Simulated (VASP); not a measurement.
# Electronic density of states of BaZrO₃

BaZrO₃ in the cubic space group Pm3̄m, a = 4.243 Å. Computed with optPBE-vdW in VASP (8 × 8 × 8 k-points). The cell was relaxed with optPBE-vdW. Zero is the top of the valence band.

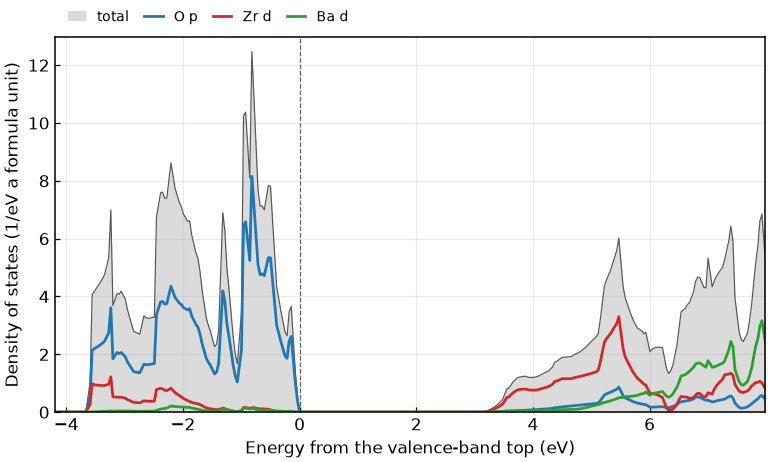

## Read from the plot

1. How wide is the gap?
2. What is the uppermost eV of filled states made of?
3. What makes up the first eV above the gap?

## Answers

1. 3.18 eV.
2. Mostly O p (about 65 %).
3. Mostly Zr d (about 65 %).

Shares are parts of the total, and like the curves by orbital they count only what lies inside spheres round the atoms.

Cost of the run (VASP, SCF and DOS, optPBE-vdW, BaZrO3, 5 atoms, k-mesh 8×8×8, cutoff 520 eV): 60 s of wall time on 2 MPI ranks of Intel Xeon 6975P-C (Granite Rapids), shared host.
